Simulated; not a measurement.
# BV (0) in a 64-atom cell of C (Fd-3m), part 2 of 2

One charge state (0) of a complex in C (Fd-3m), run in a cell of 64 host atoms with 1 site emptied and 1 B put on a site of the host.

Plane-wave PAW DFT, LDA; relaxation and single points of a defect supercell.

So far: The structure; Geometry, LDA.

## 2. Geometry, LDA (continued)

Level of this step: plane-wave PAW DFT, LDA; relaxation of all atoms of a defect supercell.

The steps of the relaxation:

```tsv
step	energy less that of the first step (eV)	largest force component (eV/Å)
1	0.0000	4.0426
2	-3.7124	1.6691
3	-4.5148	0.2407
4	-4.5047	0.3853
5	-4.5276	0.0320
6	-4.5278	0.0125
7	-4.5275	0.0276
8	-4.5278	0.0061
9	-4.5279	0.0027
10	-4.5279	0.0020
11	-4.5279	0.0015
```

Relaxation steps 4, 7 were tried and not accepted.

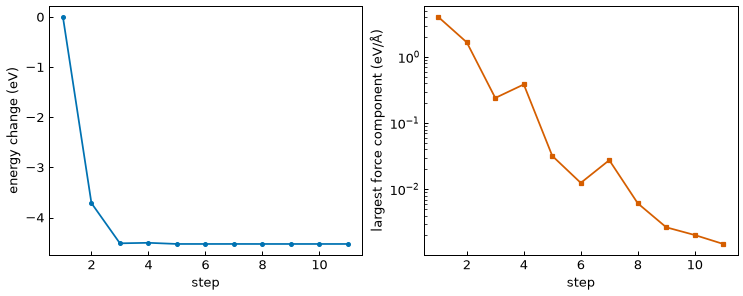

Energy and largest force along the relaxation.

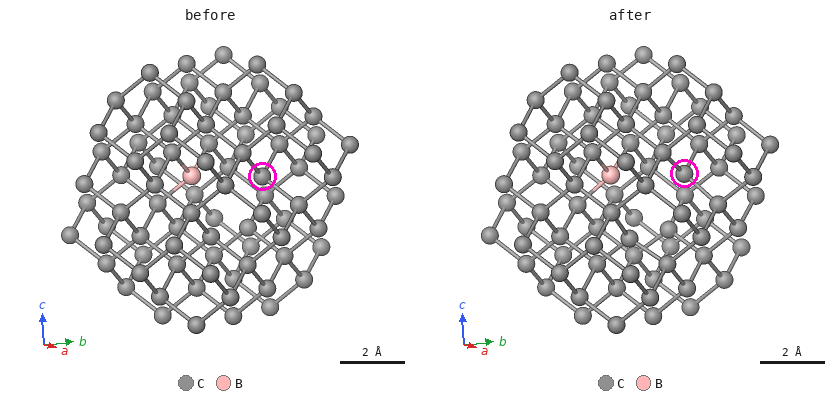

Before and after: the atoms that start within 5 Å of the centre. C60, which moves most, is ringed if it is among them.

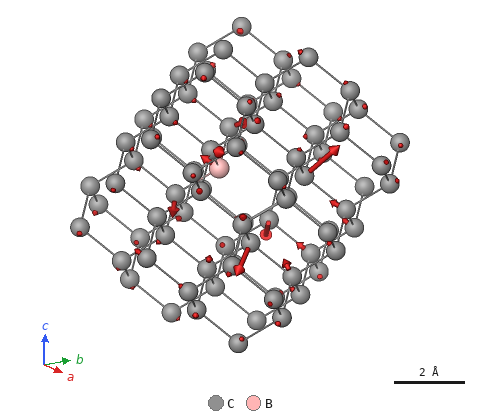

Displacements in the relaxation from the typed sites near the centre, exaggerated, the mean shift taken out; the longest in the cell stands for 0.12 Å.

The atoms that moved most (Å, from the sites as typed, ahead of the random displacement, the mean shift of all atoms taken out):

```tsv
atom	dx	dy	dz	length
C60	0.069	0.046	0.083	0.118
C23	-0.083	0.046	-0.069	0.118
C38	0.053	-0.070	-0.053	0.103
C27	-0.005	0.051	0.005	0.051
C42	0.048	-0.001	0.006	0.048
C12	-0.006	-0.001	-0.048	0.048
B16	-0.021	-0.026	0.021	0.039
C51	-0.025	-0.002	0.025	0.035
```

The largest force component ends at 0.0015 eV/Å, within the tolerance of 0.01 eV/Å. The energy fell by 4.53 eV, counted from the randomly displaced start.

Neighbours of the ideal centre at the end:

```tsv
atom	distance (Å)
B16	0.804
C27	1.942
C12	1.942
C42	1.943
C38	2.016
C23	2.022
C60	2.023
C34	2.594
C44	2.595
C28	2.598
C57	2.599
C19	2.617
C58	2.619
C29	2.619
C31	2.620
C6	2.626
```

## 3. Single point

The relaxed structure is kept and the sampling changed to a 2×2×2 shifted mesh. This run also reports how far each state near the gap is spread, and the spin density at the nuclei.

The sampling is now a 2×2×2 shifted mesh.

q0_M1.point/input.yaml

```yaml
crystal:
  checkpoint: "../q0_M1.relax_smeared.run"
  host: checkpoint
basis:
  ecutwfc: 420
  xc_grid: 2
hamiltonian:
  xc: lda
kpoints:
  mp_grid: { grid: [2, 2, 2], shift: [0.5, 0.5, 0.5] }
magnetization:
  spin_polarized: true
  initial_magnetization: 1
  spin_locking: { lock_magnetization: hard }
scf:
  occupations: { method: fermi_dirac, width: 0.01 }
  max_iter: 100
output:
  forces: true
  eigenvalues: true
  charged_corrections:
    epsilon: 5.88
    static_epsilon: 5.88
    defect_position: [0.4375, 0.4375, 0.5625]
  eigenstates: { localisation: true }
  populations: true
  efg: {}
  band_densities: [{ bands: [v1, v1] }, { bands: [c1, c1] }]
  write_density: true
  write_potential: true
  volumetric_format: npy
checkpoint:
  write: "../q0_M1.point.run"
  compress: false
  write_wavefunctions: false
  write_every: 100000
```

Command:

```sh
$ dft run input.yaml --threads 4 --pin off --max-ram 9420MiB --backend cpu --events-out ev --progress --plain --runs-dir out
```

Numbers of over 12 decimals in the logs are rounded to 6 here.

Log:

```text
[...]
Warning: the atoms were moved onto the symmetric positions of the space group found under crystal.symmetry.tolerance 1.0e-5 (fractional; [...]
crystal.checkpoint: the structure is that of <dir>, a `relax` run, at its step 11: its result, under lda at a charge of 0 e; 63 atoms read, 2 with a starting moment; this run starts in the magnetic order that was found there; [...]
[...]
Crystal: 63 atoms, lattice volume = 352.414 Å³
Basis set: ecut = 420 eV, 6931 PW (Γ), exchange–correlation on 96×96×96 points (8 copies of the dense FFT grid, shifted against one another)
Bands: 189, of which v1, the nominal top of the filled ones, is band 126 counted from 1 (125 counted from 0)
Symmetry: 2 space group operations
[...]
k-points: 3 of 8 (time reversal used)
[...]
Starting moments: Σ|m| = 1 μB on 2 of 63 sites
[...]
SCF iter   1: F=—  HF=-15231.299301 eV  |F-HF|=—  |Δ(HF+E_count)|=         —  Δρ=7.49e-2 (↑7.43e-2 ↓7.49e-2)  dr2=5.78e1  dr2_m=9.76e-2  M=1.000 μB ∫|m|=1.064 μB  β_m=0.30  ethr=3.10e-3  ⟨swp⟩=6.0  Hψ=4600  notcnv=0  defer=205
[...]
SCF iter  10: F=-15209.797916 eV  HF=-15209.797916 eV  |F-HF|=1.35e-10  |Δ(HF+E_count)|=  2.11e-10  Δρ=5.57e-7 (↑5.57e-7 ↓4.33e-7)  dr2=1.17e-9  dr2_m=5.34e-10  M=1.000 μB ∫|m|=1.114 μB  ethr=6.47e-12  ⟨swp⟩=7.0  Hψ=4734  notcnv=0
SCF 1 converged in 10 iterations: F = -15209.797916 eV  dr2 = 1.17e-9
[...]
SCF converged after 10 iterations
[...]
Magnetization: 1.0000 μB (126.0000 up, 125.0000 down)
Absolute magnetization: 1.1146 μB (∫|ρ↑−ρ↓|, with the PAW one-centre terms)
[...]
Per-site moments (μB) at R_I (Å): [(-0.000168535, 0.629921), (-0.000700961, 0.625417), (-0.000703099, 0.627880), [... 60 left out ...]
Free energy (F): -15209.797916 eV
[...]
Internal energy: -15209.796402 eV  (E = F + TS)
E sigma→0 (E₀):  -15209.797159 eV
Entropy (-TS):   -0.001513 eV (-0.024 meV/atom)
Fermi energy:    14.410265 (↑ 14.434621, ↓ 13.467471) eV
[...]
--- Forces (eV/Å), atoms counted from 1 ---
  atom   1  C      0.05690753    -0.02715006    -0.05690753
  atom   2  C      0.07692621     0.01951521    -0.04223552
  [... 9 atoms left out ...]
  atom  12  C      0.10324883    -0.08109699     0.04227333
  [... 3 atoms left out ...]
  atom  16  B     -0.08821467     0.20027388     0.08821467
  [... 6 atoms left out ...]
  atom  23  C      0.07819768     0.14631100     0.35416846
  [... 3 atoms left out ...]
  atom  27  C      0.18037040    -0.29201258    -0.18037040
  atom  28  C      0.06356913    -0.03407066    -0.15402496
  [... 5 atoms left out ...]
  atom  34  C      0.13451271    -0.16738822    -0.19946708
  [... 3 atoms left out ...]
  atom  38  C     -0.18407583     0.07691480     0.18407583
  [... 3 atoms left out ...]
  atom  42  C     -0.04227333    -0.08109699    -0.10324883
  [... 1 atom left out ...]
  atom  44  C      0.19946708    -0.16738822    -0.13451271
  [... 15 atoms left out ...]
  atom  60  C     -0.35416846     0.14631100    -0.07819768
  [... 3 atoms left out ...]
  max |Σ_I F_I| component: 5.93e-6 eV/Å
--- PAW observables at the nuclei: V_zz in 10²¹ V/m², potentials from the cell's mean, atoms counted from 1 ---
  [... 22 lines on atoms farther from the defect left out ...]
  atom  12  C  V_zz =    -2.386199   η = 0.2282   by run symmetry: allowed
            electrostatic potential = -420.552321 V   contact ρ = 849.775276 e/Å³   contact ρ_s (e/Å³): all electrons +0.019784, valence +0.023159
  [... 6 lines on atoms farther from the defect left out ...]
  atom  16  B  V_zz =    +4.053384   η = 0.0178   by run symmetry: allowed
[...]
atom  23  C  V_zz =    +1.436887   η = 0.1169   by run symmetry: allowed
[...]
atom  27  C  V_zz =    -2.296632   η = 0.2612   by run symmetry: allowed
[...]
atom  28  C  V_zz =    +0.526194   η = 0.3799   by run symmetry: allowed
[...]
atom  34  C  V_zz =    +0.643577   η = 0.2736   by run symmetry: allowed
[...]
atom  38  C  V_zz =    +2.278962   η = 0.0125   by run symmetry: allowed
[...]
atom  42  C  V_zz =    -2.386199   η = 0.2282   by run symmetry: allowed
[...]
atom  44  C  V_zz =    +0.643577   η = 0.2736   by run symmetry: allowed
[...]
atom  60  C  V_zz =    +1.436887   η = 0.1169   by run symmetry: allowed
[...]
--- Band table (eV; the first three rows and the last of 6) ---
[...]
[... further k-points left out ...]
--- Löwdin populations: 63 sites ---
  site symbol       q [e]    m [muB]
     0      C      3.9884    -0.0004
     1      C      3.9893    -0.0010
  [... 9 atoms left out ...]
    11      C      4.0829     0.0050
  [... 3 atoms left out ...]
    15      B      2.9143    -0.0194
  [... 6 atoms left out ...]
    22      C      4.0214     0.3280
  [... 3 atoms left out ...]
    26      C      4.0812     0.0032
    27      C      3.9783    -0.0083
  [... 5 atoms left out ...]
    33      C      3.9779    -0.0042
  [... 3 atoms left out ...]
    37      C      3.9979     0.1795
  [... 3 atoms left out ...]
    41      C      4.0829     0.0050
  [... 1 atom left out ...]
    43      C      3.9779    -0.0042
  [... 15 atoms left out ...]
    59      C      4.0214     0.3280
  [... 3 atoms left out ...]
  spilling = 0.003470 (of n_electrons = 251.000000)
--- Band densities, each state counted as filled ---
  window                                       electrons  max residual (eV)  cut levels
  bands: [v1, v1]                    1.000000 + 1.000000             4.4e-4           0
  bands: [c1, c1]                    1.000000 + 1.000000             3.0e-4           0
```

It took 32 s on 4 threads of Arm Neoverse V2, shared host; peak memory 1.5 GiB; 2.1 min of CPU time.

In the SCF lines HF is the Harris–Foulkes energy and dr2 the Hartree energy of the density residual, in eV; the loop may stop once dr2 is under the threshold and the program's other checks hold. Hψ counts applications of the Hamiltonian.

Under LDA at a 2×2×2 shifted mesh the largest force component on this structure is 0.35 eV/Å, so it isn't at rest in these settings.

States next to the filling edge at the first k-point, on the run's own zero (eigenstates.tsv). The participation number counts the atoms that a state is spread over, of 63; bands count from 0.

```tsv
spin	band	energy (eV)	occupation	participation	largest share on	share
down	119	11.266	1.00	55.4	C32	0.03
down	120	11.431	1.00	41.0	C12	0.07
down	121	11.621	1.00	37.5	B16	0.07
down	122	12.033	1.00	22.5	C38	0.12
down	123	12.321	1.00	59.0	B16	0.03
down	124	12.403	1.00	57.1	B16	0.03
down	125	14.493	0.00	5.0	C60	0.42
down	126	14.960	0.00	6.2	C23	0.30
down	127	16.702	0.00	4.5	B16	0.45
down	128	18.355	0.00	55.6	C26	0.03
down	129	18.402	0.00	52.8	C5	0.04
up	120	11.406	1.00	45.5	C12	0.06
up	121	11.609	1.00	37.9	B16	0.07
up	122	11.854	1.00	27.3	C38	0.09
up	123	12.284	1.00	57.3	C7	0.03
up	124	12.362	1.00	58.7	B16	0.03
up	125	13.954	1.00	5.3	C60	0.41
up	126	14.534	0.00	6.8	C38	0.28
up	127	16.617	0.00	4.3	B16	0.47
up	128	18.340	0.00	55.7	C26	0.03
up	129	18.388	0.00	52.5	C5	0.04
up	130	18.418	0.00	56.0	C56	0.03
```

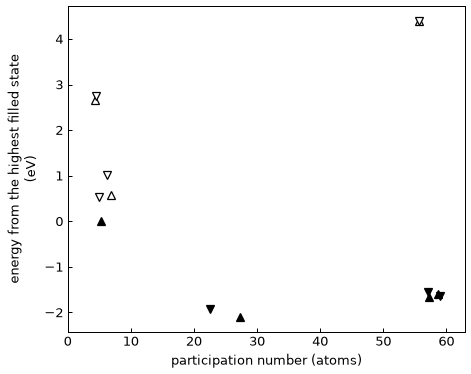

States next to the filling edge at the first k-point: energy against spread. Filled marks are occupied, open marks empty; triangles up and down are the spins.

Valence electrons by atom (Löwdin), nearest atoms first, with the excess over far atoms of the same element, which can also hold differences between inequivalent host sites (the log counts sites from 0):

```tsv
atom	distance from the centre (Å)	electrons	excess
B16	0.80	2.914	-
C27	1.94	4.081	0.098
C12	1.94	4.083	0.099
C42	1.94	4.083	0.099
C38	2.02	3.998	0.014
C23	2.02	4.021	0.038
C60	2.02	4.021	0.038
C34	2.59	3.978	-0.006
```

The largest moments in the atoms' spheres: C23 0.14, C60 0.14, C38 0.08, C62 0.01, C21 0.01, C24 0.01 μB.

Contact couplings A = (2/3) μ0 ge μB gN μN ρs / (2S h), for each element's most abundant magnetic isotope:

```tsv
atom	isotope	distance from the centre (Å)	contact spin density (e/Å³)	A (MHz)
C23	13C	2.02	0.596	99.4
C60	13C	2.02	0.596	99.4
C38	13C	2.02	0.379	63.1
C21	13C	4.04	0.118	19.7
C62	13C	4.04	0.118	19.7
C22	13C	4.03	0.117	19.5
C61	13C	4.03	0.117	19.5
C24	13C	4.40	0.107	17.8
C63	13C	4.40	0.107	17.8
C37	13C	4.04	0.0897	14.9
```

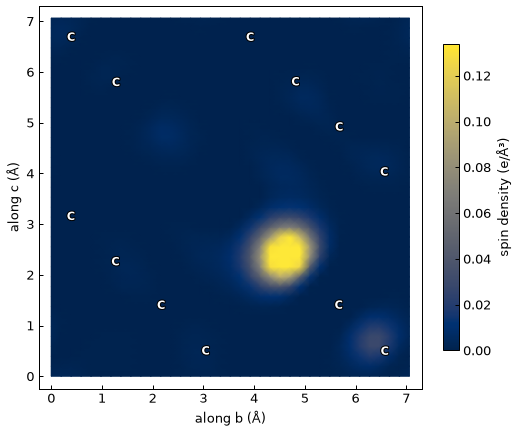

Spin density in the bc plane at fractional x = 0.437, through the centre, with atoms of C within 0.45 Å of it.

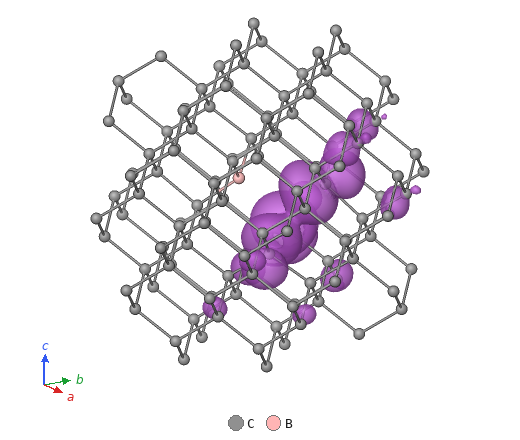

Surface of spin density = 0.011 e/Å³, which holds about 70 % of the integral of its size. Atoms within 5.5 Å of the centre are drawn.

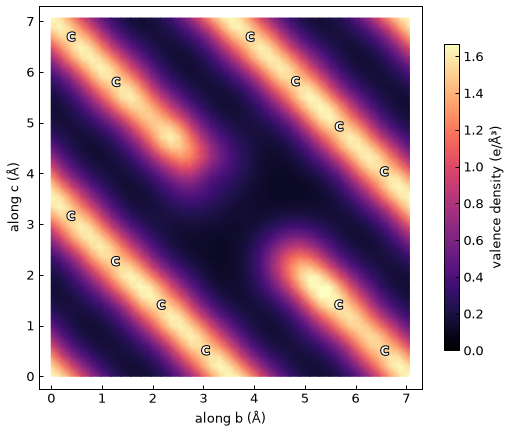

Valence density in the bc plane at fractional x = 0.437, through the centre, with atoms of C within 0.45 Å of it. It is the smooth field of the valence electrons, not physical close to the nuclei.

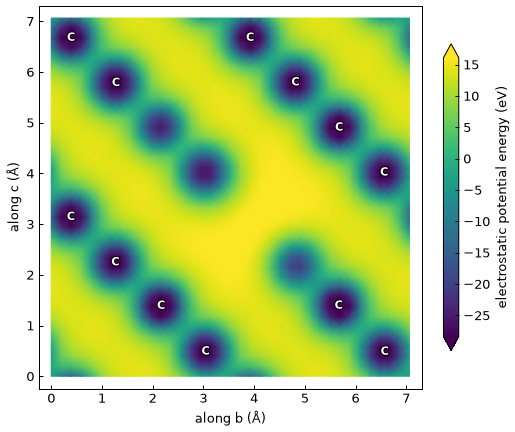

Electrostatic potential energy in the bc plane at fractional x = 0.437, through the centre, with atoms of C within 0.45 Å of it. With pseudopotentials it is smooth inside the atoms' cores, unlike the true potential.

From the caveats of place-levels on the LDA run of this state at a 2×2×2 shifted mesh, each cut to its opening words:

- charge 0 (1 μB): it set out from the moments of a save, which an earlier run chose
- charge 0 (1 μB): its moments are held at its close (magnetization.spin_locking), by a field of 0.013 eV a Bohr magneton, and its energy and levels are of the state that this [...]

## 4. Results

| Quantity | Value |
| --- | --- |
| charge | 0 |
| total moment | 1.00 μB, locked in the input |
| energy gained in the first finished relaxation of this state as set up | 4.53 eV, from the randomly displaced start |
| largest displacement from the ideal sites | 0.12 Å |
| atoms nearest to the centre | B 0.80, C 1.94, C 1.94, C 1.94, C 2.02, C 2.02, C 2.02 Å |
| states at the filling edge | filled in part |

What this shows: At charge 0 the cell relaxes by 4.53 eV from its start (a figure that depends in part on that start) in its first finished relaxation; after the last one (LDA) atoms stand up to 0.12 Å from the ideal sites. place-levels (LDA) holds charge 0 at 1 μB, and puts (0/−1) at 1.69 eV above the valence top, with a gap of 4.17 eV. The energy fell by 4.528 eV from the randomly displaced start; against the sites as typed, C60 ends farthest off, by 0.12 Å, once the mean shift is taken out. Under LDA at a 2×2×2 shifted mesh, some levels at the filling edge are filled in part, under a smearing of 0.01 eV. What this leaves open: the images are only 7.1 Å apart; LDA makes the gap too small and tends to spread out bound carriers; force components of up to 0.35 eV/Å remain in a run at the final settings.

[Logs are printed without paths, hosts, clocks, repeated set-up lines and the standing remarks that a program may print on its own settings, such as how far it seeks lower states.]

[Hosts, paths, dates, database ids (printed as entryN), source tags and the programs' standing remarks are cut or masked in the printed files.]

[A defect's name tells the site on which it was built; relaxed atoms can leave that site.]

[For some hosts the program warned that the k-mesh of the response run may be too coarse for force constants and the static dielectric constant; such warnings are not shown here.]
